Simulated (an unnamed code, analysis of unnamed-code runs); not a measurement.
## V_Br in LiBr (Fm-3m), charge +1

How does the lattice of LiBr (Fm-3m) respond to V_Br at charge +1, and which states lie at the filling edge? The model is a cell of 54 host atoms with 1 Br taken out.

Program: the unnamed code. Level of theory: plane-wave PAW DFT, PBE; relaxation and single points of a defect supercell at fixed charge in a uniform background. Results are calculated unless marked as measured.

### Step 1. Set-up

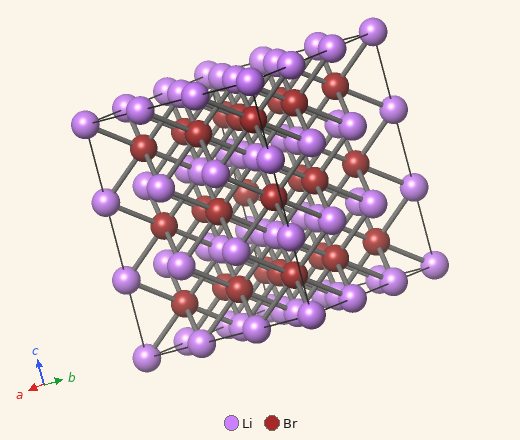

The starting structure, seen slightly off an axis (lithium purple, bromine red). Bonds to atoms that aren't drawn are left out. Some periodic images of atoms are drawn too.

The cell holds 53 atoms: 27 Li and 26 Br. Its edges and angles: a = 11.686 Å, b = 11.686 Å, c = 11.686 Å, α = 60.0°, β = 60.0°, γ = 60.0°. It derives from LiBr (space group Fm-3m). Nearest the centre at fractional (0.500, 0.500, 0.500): Li46 at 2.75 Å, Li50 at 2.75 Å, Li34 at 2.75 Å, Li28 at 2.75 Å, Li44 at 2.75 Å, Li32 at 2.75 Å, Br26 at 3.90 Å, Br24 at 3.90 Å. The cell carries charge +1.

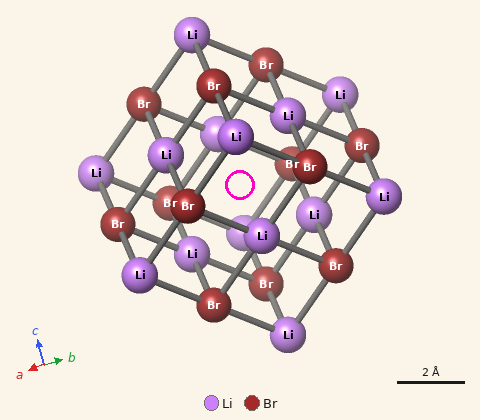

The atoms within 5 Å of the centre. A ring marks the centre wherever it is empty.

Screening for the image-charge correction: ε∞ = 3.56, ε0 = 12.63, from a response run on this crystal (DFPT, PBEsol) at that run's own cell.

The cell's shortest repeat is 11.7 Å.

### Step 2. Relaxation, PBE

Each atom starts 0.05 Å or so off its site in a random direction: a symmetric start keeps its symmetry, and would miss off-centre moves and Jahn–Teller distortions. Forces are taken at the zone centre alone. The cell holds 1 electron fewer than the neutral one, with a uniform background that keeps it neutral on the whole.

The input, qp1.relax_smeared/input.yaml:

```yaml
crystal:
  lattice:
    - [0.0, 8.26332067, 8.26332067]
    - [8.26332067, 0.0, 8.26332067]
    - [8.26332067, 8.26332067, 0.0]
  atoms:
    - { symbol: Li, position: [0.0, 0.0, 0.0] }
    - { symbol: Br, position: [0.16666667, 0.16666667, 0.16666667] }
    - { symbol: Li, position: [0.0, 0.0, 0.33333333] }
    - { symbol: Br, position: [0.16666667, 0.16666667, 0.5] }
    - { symbol: Li, position: [0.0, 0.0, 0.66666667] }
    - { symbol: Br, position: [0.16666667, 0.16666667, 0.83333333] }
    - { symbol: Li, position: [0.0, 0.33333333, 0.0] }
    - { symbol: Br, position: [0.16666667, 0.5, 0.16666667] }
    - { symbol: Li, position: [0.0, 0.33333333, 0.33333333] }
    - { symbol: Br, position: [0.16666667, 0.5, 0.5] }
    - { symbol: Li, position: [0.0, 0.33333333, 0.66666667] }
    - { symbol: Br, position: [0.16666667, 0.5, 0.83333333] }
    - { symbol: Li, position: [0.0, 0.66666667, 0.0] }
    - { symbol: Br, position: [0.16666667, 0.83333333, 0.16666667] }
    - { symbol: Li, position: [0.0, 0.66666667, 0.33333333] }
    - { symbol: Br, position: [0.16666667, 0.83333333, 0.5] }
    - { symbol: Li, position: [0.0, 0.66666667, 0.66666667] }
    - { symbol: Br, position: [0.16666667, 0.83333333, 0.83333333] }
    - { symbol: Li, position: [0.33333333, 0.0, 0.0] }
    - { symbol: Br, position: [0.5, 0.16666667, 0.16666667] }
    - { symbol: Li, position: [0.33333333, 0.0, 0.33333333] }
    - { symbol: Br, position: [0.5, 0.16666667, 0.5] }
    - { symbol: Li, position: [0.33333333, 0.0, 0.66666667] }
    - { symbol: Br, position: [0.5, 0.16666667, 0.83333333] }
    - { symbol: Li, position: [0.33333333, 0.33333333, 0.0] }
    - { symbol: Br, position: [0.5, 0.5, 0.16666667] }
    - { symbol: Li, position: [0.33333333, 0.33333333, 0.33333333] }
    - { symbol: Li, position: [0.33333333, 0.33333333, 0.66666667] }
    - { symbol: Br, position: [0.5, 0.5, 0.83333333] }
    - { symbol: Li, position: [0.33333333, 0.66666667, 0.0] }
    - { symbol: Br, position: [0.5, 0.83333333, 0.16666667] }
    - { symbol: Li, position: [0.33333333, 0.66666667, 0.33333333] }
    - { symbol: Br, position: [0.5, 0.83333333, 0.5] }
    - { symbol: Li, position: [0.33333333, 0.66666667, 0.66666667] }
    - { symbol: Br, position: [0.5, 0.83333333, 0.83333333] }
    - { symbol: Li, position: [0.66666667, 0.0, 0.0] }
    - { symbol: Br, position: [0.83333333, 0.16666667, 0.16666667] }
    - { symbol: Li, position: [0.66666667, 0.0, 0.33333333] }
    - { symbol: Br, position: [0.83333333, 0.16666667, 0.5] }
    - { symbol: Li, position: [0.66666667, 0.0, 0.66666667] }
    - { symbol: Br, position: [0.83333333, 0.16666667, 0.83333333] }
    - { symbol: Li, position: [0.66666667, 0.33333333, 0.0] }
    - { symbol: Br, position: [0.83333333, 0.5, 0.16666667] }
    - { symbol: Li, position: [0.66666667, 0.33333333, 0.33333333] }
    - { symbol: Br, position: [0.83333333, 0.5, 0.5] }
    - { symbol: Li, position: [0.66666667, 0.33333333, 0.66666667] }
    - { symbol: Br, position: [0.83333333, 0.5, 0.83333333] }
    - { symbol: Li, position: [0.66666667, 0.66666667, 0.0] }
    - { symbol: Br, position: [0.83333333, 0.83333333, 0.16666667] }
    - { symbol: Li, position: [0.66666667, 0.66666667, 0.33333333] }
    - { symbol: Br, position: [0.83333333, 0.83333333, 0.5] }
    - { symbol: Li, position: [0.66666667, 0.66666667, 0.66666667] }
    - { symbol: Br, position: [0.83333333, 0.83333333, 0.83333333] }
  host:
    repeats: [3, 3, 3]
    atoms:
      - { symbol: Li, position: [0.0, 0.0, 0.0] }
      - { symbol: Br, position: [0.5, 0.5, 0.5] }
total_charge: 1
basis:
  ecutwfc: 420
  xc_grid: 2
hamiltonian:
  xc: pbe
kpoints:
  mp_grid: { grid: [1, 1, 1] }
scf:
  occupations: { method: fermi_dirac, width: 0.01 }
  max_iter: 100
output:
  forces: true
  charged_corrections:
    epsilon: 3.56
    static_epsilon: 12.63
    defect_position: [0.5, 0.5, 0.5]
relax:
  f_tol: 0.01
  max_steps: 80
  random_displacement: { amplitude: 0.05, seed: 4676 }
checkpoint:
  write: "../qp1.relax_smeared.run"
  compress: false
  write_wavefunctions: true
  write_every: 100000
```

On the command line:

```sh
$ dft run input.yaml --threads 4 --pin off --max-ram 7536MiB --backend cpu --events-out ev --progress --plain --runs-dir out
```

Numbers of over 12 decimals in the logs are rounded to 6 here.

What it wrote:

```text
[... repeated set-up lines and file paths are left out, and long positions are rounded to six places ...]
Engine: dft, x86_64-unknown-linux-gnu
Pseudopotentials: kind: paw
Pseudopotential: Li, paw, valence charge 3, recommended cutoff 420 eV (normal), Li.paw
Pseudopotential: Br, paw, valence charge 7, recommended cutoff 420 eV (normal), Br.paw
Functional definition: PBE
  parameter kappa = 0.804
  parameter beta = 0.066725
  exchange = pbe_x(kappa = kappa, mu = beta*pi^2/3)
  correlation = pbe_c(beta = beta)
Crystal: 53 atoms, lattice volume = 1128.480 Å³
Basis set: ecut = 420 eV, 22123 PW (Γ), exchange–correlation on 160×160×160 points (8 copies of the dense FFT grid, shifted against one another)
Bands: 184, of which v1, the nominal top of the filled ones, is band 131 counted from 1 (130 counted from 0)
Symmetry: 1 space group operations
k-points: 1
Non-local potential: Li, projectors of the file, l = 0: 3, l = 1: 2, l = 2: 1
Non-local potential: Br, projectors of the file, l = 0: 2, l = 1: 2, l = 2: 2
PAW form: soft (Blöchl's): semilocal exchange-correlation on the pseudo side does not see the compensation charge
PAW one-centre angular grid: Li, 110 points (default); XC on 64 Gauss nodes
PAW one-centre angular grid: Br, 110 points (default); XC on 64 Gauss nodes
Initial density: superposition of atomic densities (neutral atoms scaled as one to the charged cell's electrons: chi_scale 0, normalization atom), corrected by the library's trained network
Initial wavefunctions: pseudopotential atomic-orbital guess
Functional: x = pbe(κ = 0.804, μ = 0.219515), c = pbe(β = 0.066725)
SCF iter   1: F=—  HF=-77972.096922 eV  |F-HF|=—  |Δ(HF+E_count)|=         —  Δρ=3.06e-3  dr2=3.52e-1  ethr=1.77e-3  ⟨swp⟩=11.0  Hψ=880  notcnv=0  defer=29
preconditioner: auto → Resta (q_TF=auto, 2.139 Å⁻¹)  ε∞=2.9  [insulator: Δε(μ)=3.272 eV  Ē_g=11.707 eV  σ=0.010 eV  W_gap=1.00  n_scr=168 (ndim 8)  ℏωp=15.9 eV  f_vac=0.002  D(μ)=0.00/eV (n_scr^D=0)  ε∞_Penn≈2.9]
SCF iter   2: F=—  HF=-77972.022889 eV  |F-HF|=—  |Δ(HF+E_count)|=   7.40e-2  Δρ=1.44e-3  dr2=8.64e-2  ethr=1.34e-4  ⟨swp⟩=3.0  Hψ=264  notcnv=0  defer=44
SCF iter   3: F=—  HF=-77972.017495 eV  |F-HF|=—  |Δ(HF+E_count)|=   5.39e-3  Δρ=4.56e-4  dr2=1.03e-2  ethr=3.30e-5  ⟨swp⟩=4.0  Hψ=235  notcnv=0  defer=44
SCF iter   4: F=—  HF=-77972.027719 eV  |F-HF|=—  |Δ(HF+E_count)|=   1.02e-2  Δρ=1.13e-4  dr2=4.22e-4  ethr=3.94e-6  ⟨swp⟩=4.0  Hψ=245  notcnv=0  defer=44
SCF iter   5: F=—  HF=-77972.029883 eV  |F-HF|=—  |Δ(HF+E_count)|=   2.16e-3  Δρ=3.95e-5  dr2=3.69e-5  ethr=1.61e-7  ⟨swp⟩=3.0  Hψ=271  notcnv=0  defer=44
SCF iter   6: F=-77972.029952 eV  HF=-77972.029950 eV  |F-HF|=2.18e-6  |Δ(HF+E_count)|=   6.64e-5  Δρ=8.41e-6  dr2=1.67e-6  ethr=9.54e-10  ⟨swp⟩=3.0  Hψ=643  notcnv=0
SCF 1 converged in 6 iterations: F = -77972.029952 eV  dr2 = 1.67e-6
  greatest PAW one-centre occupation: 1.000 electrons in one spin orbital (limit 2), on the Li atom at site 31 (counted from 0), in its partial waves of l = 0
relax step   1: F+E_penalty+E_count = -77972.02995204 eV  Δ(F+E_penalty+E_count) = +0.000e0 eV  max|allowed force component| = 7.481e-1 eV/Å  Δτ_max = 0.0000 Å  (6 SCF iters, dr2 threshold 2.50e-6 eV, accepted)
[... the SCF cycles and remarks between the steps are left out from here to the last step ...]
relax step   2: F+E_penalty+E_count = -77972.79654441 eV  Δ(F+E_penalty+E_count) = -7.666e-1 eV  max|allowed force component| = 2.424e-1 eV/Å  Δτ_max = 0.1950 Å  (6 SCF iters, dr2 threshold 3.50e-5 eV, accepted)
relax step   3: F+E_penalty+E_count = -77972.93183550 eV  Δ(F+E_penalty+E_count) = -1.353e-1 eV  max|allowed force component| = 2.872e-2 eV/Å  Δτ_max = 0.1527 Å  (5 SCF iters, dr2 threshold 3.67e-6 eV, accepted)
SCF iter   1: F=—  HF=-77972.932419 eV  |F-HF|=—  |Δ(HF+E_count)|=         —  Δρ=5.10e-4  dr2=2.43e-3  ethr=9.21e-6  ⟨swp⟩=5.0  Hψ=466  notcnv=0  defer=44
SCF iter   2: F=—  HF=-77972.932404 eV  |F-HF|=—  |Δ(HF+E_count)|=   1.55e-5  Δρ=2.64e-4  dr2=5.69e-4  ethr=9.27e-7  ⟨swp⟩=2.0  Hψ=214  notcnv=0  defer=44
SCF iter   3: F=—  HF=-77972.932452 eV  |F-HF|=—  |Δ(HF+E_count)|=   4.83e-5  Δρ=3.39e-5  dr2=1.53e-5  ethr=2.17e-7  ⟨swp⟩=2.0  Hψ=220  notcnv=0  defer=44
SCF iter   4: F=—  HF=-77972.933208 eV  |F-HF|=—  |Δ(HF+E_count)|=   7.56e-4  Δρ=7.13e-6  dr2=6.72e-7  ethr=5.84e-9  ⟨swp⟩=2.0  Hψ=260  notcnv=0  defer=44
SCF iter   5: F=-77972.933208 eV  HF=-77972.933208 eV  |F-HF|=4.04e-8  |Δ(HF+E_count)|=   3.63e-7  Δρ=1.66e-6  dr2=7.06e-8  ethr=3.82e-11  ⟨swp⟩=5.0  Hψ=595  notcnv=0
SCF 4 converged in 5 iterations: F = -77972.933208 eV  dr2 = 7.06e-8
relax step   4: F+E_penalty+E_count = -77972.93320844 eV  Δ(F+E_penalty+E_count) = -1.373e-3 eV  max|allowed force component| = 2.118e-3 eV/Å  Δτ_max = 0.0157 Å  (5 SCF iters, accepted)
NSCF: frozen V_eff on 1 k-points
the band table was solved once a step of the walk had ended and its energy, with any forces and stress, was formed, with the checks that follow a solve (1076 applications of the Hamiltonian). They found nothing against the state; [...]
SCF converged after 5 iterations
Free energy (F): -77972.933208 eV
Harris-Foulkes:  -77972.933208 eV  (|F-HF|=4.04e-8)
Internal energy: -77972.933208 eV  (E = F + TS)
E sigma→0 (E₀):  -77972.933208 eV
Fermi energy:    4.042029 eV
--- Per-component energies (eV) ---
  E_band       = -2792.870156
  E_kinetic    = 4067.737802
  E_local      = -8746.426365  (includes V_loc(G=0)·N_el)
  E_nonlocal   = 929.877199
  E_hartree    = 2342.321985
  E_xc         = -7180.887820
  E_vxc        = -3083.897956  (∫ρ·V_xc dr)
  E_paw        = -58978.310598  (= ΣΔE_a)
  E_vpaw       = -644.808344  (= ΣTr[D̂ρ^β])
  E_aug_tail   = 0.000131  (compensation charges beyond the density's cutoff)
  E_ewald      = -10407.245543
  E_smearing   = -0.000000  (= −TS)
  E_closure    = -0.000000  (closes the sum)
  E_deformation_potential = 10.277378  (in the stress; not in F)
  Σ components = -77972.933208   (vs F -77972.933208, Δ=0.00e0)
--- Forces (eV/Å), atoms counted from 1 ---
  atom   1  Li    -0.00013537    -0.00017950    -0.00022750
  atom   2  Br     0.00015885    -0.00031365    -0.00042499
  [... 9 atoms left out ...]
  atom  12  Br     0.00052297     0.00009348    -0.00031306
  [... 3 atoms left out ...]
  atom  16  Br     0.00028778    -0.00004905     0.00004459
  [... 11 atoms left out ...]
  atom  28  Li    -0.00032845     0.00088032     0.00034813
  atom  29  Br     0.00031012     0.00013899    -0.00012245
  [... 1 atom left out ...]
  atom  31  Br     0.00023722    -0.00022004    -0.00050339
  atom  32  Li    -0.00064943     0.00060877     0.00006175
  [... 1 atom left out ...]
  atom  34  Li    -0.00028729    -0.00043774     0.00027133
  [... 9 atoms left out ...]
  atom  44  Li     0.00073274     0.00018072     0.00049623
  [... 1 atom left out ...]
  atom  46  Li    -0.00010114    -0.00014006     0.00058023
  [... 3 atoms left out ...]
  atom  50  Li    -0.00013671     0.00081761    -0.00075018
  [... 3 atoms left out ...]
  max |Σ_I F_I| component: 8.25e-6 eV/Å
--- Charged-cell corrections in eV (Makov–Payne, q = +1.000 e, ε = 12.630) ---
  F (periodic)     = -77972.933208  (uncorrected; the corrections below are reported, never added to it)
  E_corr1          = +0.158147  (monopole, q²α_M/2εL)
  F Makov-Payne    = -77972.775062  (F + E_corr1; no measured alignment; for a localised charge, not one spread in a band: unchecked)
  no potential alignment in this run, which stands beside a crystal: run the host's input off dft write-host-input, and read the two finished runs by dft place-levels (neither reads a slab, a wire or a sheet, whose cell leaves a vacuum)
--- Band table (eV) ---
  k-point 0: bands = ["-42.6329", "-42.6327", "-42.6326", "-42.6325", [... 176 left out ...] "10.5811", "10.6541", "10.6968", "10.6972"]
--- Relaxed structure (4 steps of the walk, 4 accepted, 0 SCFs on fresh bases) ---
  F+E_penalty+E_count = -77972.93320844 eV   max|allowed force component| = 2.118e-3 eV/Å
  atoms:
    - { symbol: Li, position: [0.000544, -0.000469, -9.192574086274832e-6] }
    - { symbol: Br, position: [0.166960, 0.165874, 0.166355] }
    [... 9 atoms left out ...]
    - { symbol: Br, position: [0.173642, 0.499505, 0.826863] }
    [... 3 atoms left out ...]
    - { symbol: Br, position: [0.173599, 0.826421, 0.499976] }
    [... 11 atoms left out ...]
    - { symbol: Li, position: [0.315230, 0.314461, 0.685068] }
    - { symbol: Br, position: [0.500516, 0.499498, 0.827028] }
    [... 1 atom left out ...]
    - { symbol: Br, position: [0.500579, 0.826545, 0.172974] }
    - { symbol: Li, position: [0.315268, 0.684736, 0.314947] }
    [... 1 atom left out ...]
    - { symbol: Li, position: [0.315409, 0.684592, 0.685236] }
    [... 9 atoms left out ...]
    - { symbol: Li, position: [0.685650, 0.314306, 0.314848] }
    [... 1 atom left out ...]
    - { symbol: Li, position: [0.685534, 0.314331, 0.685225] }
    [... 3 atoms left out ...]
    - { symbol: Li, position: [0.685594, 0.684823, 0.314697] }
    [... 3 atoms left out ...]
```

Elapsed: 5.5 s, on 4 threads of AMD EPYC 9R45, shared host; peak memory 1.2 GiB; 19 s of CPU time.

Relaxation path:

| step | energy less that of the first step (eV) | largest force component (eV/Å) |
| --- | --- | --- |
| 1 | 0.0000 | 0.7481 |
| 2 | -0.7666 | 0.2424 |
| 3 | -0.9019 | 0.0287 |
| 4 | -0.9033 | 0.0021 |

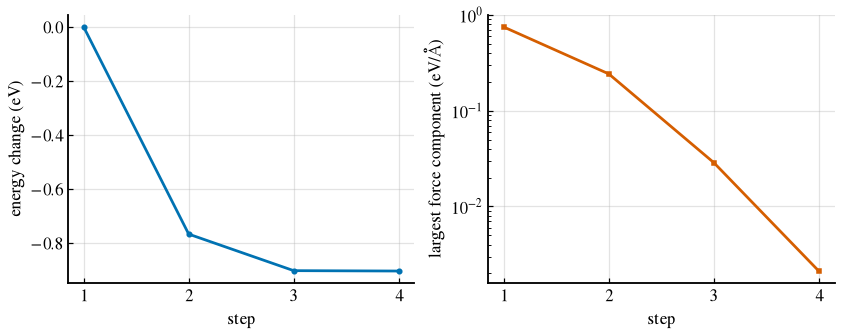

Energy and largest force along the relaxation.

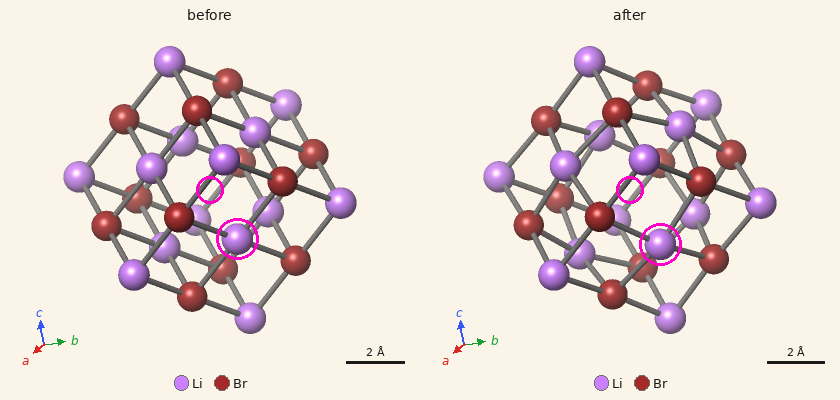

Before and after: the atoms that start within 5 Å of the centre. Li50, which moves most, is ringed if it is among them. A ring with no atom in it marks the empty centre.

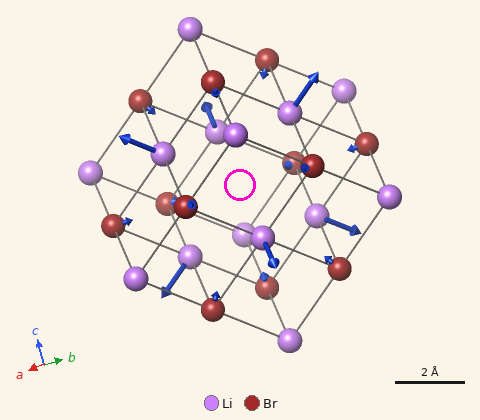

Displacements in the relaxation from the typed sites near the centre, exaggerated, the mean shift taken out; the longest in the cell stands for 0.31 Å. A ring marks the centre wherever it is empty.

The atoms that moved most (Å, from the sites as typed, ahead of the random displacement, the mean shift of all atoms taken out):

| atom | dx | dy | dz | length |
| --- | --- | --- | --- | --- |
| Li50 | 0.000 | -0.002 | 0.306 | 0.306 |
| Li44 | -0.306 | 0.000 | 0.000 | 0.306 |
| Li28 | 0.000 | -0.002 | -0.306 | 0.306 |
| Li34 | 0.305 | 0.001 | 0.000 | 0.305 |
| Li32 | 0.001 | -0.305 | 0.000 | 0.305 |
| Li46 | 0.000 | 0.305 | -0.001 | 0.305 |
| Br26 | 0.054 | 0.055 | 0.000 | 0.077 |
| Br45 | 0.000 | -0.054 | -0.053 | 0.076 |

The largest force component ends at 0.0021 eV/Å, within the tolerance of 0.01 eV/Å. The energy fell by 0.90 eV, counted from the randomly displaced start.

Neighbours of the ideal centre at the end:

| atom | distance (Å) |
| --- | --- |
| Li32 | 3.056 |
| Li34 | 3.056 |
| Li28 | 3.060 |
| Li50 | 3.061 |
| Li46 | 3.064 |
| Li44 | 3.064 |
| Br16 | 3.814 |
| Br12 | 3.817 |
| Br33 | 3.818 |
| Br26 | 3.818 |
| Br10 | 3.819 |
| Br31 | 3.819 |
| Br29 | 3.822 |
| Br45 | 3.822 |
| Br24 | 3.823 |
| Br22 | 3.825 |

[end of part 1 of 2]

[Logs are printed without paths, hosts, clocks, repeated set-up lines and the standing remarks that a program may print on its own settings, such as how far it seeks lower states.]

[Hosts, paths, dates, database ids (printed as entryN), source tags and the programs' standing remarks are cut or masked in the printed files.]

[A defect's name tells the site on which it was built; relaxed atoms can leave that site.]

[For some hosts the program warned that the k-mesh of the response run may be too coarse for force constants and the static dielectric constant; such warnings are not shown here.]
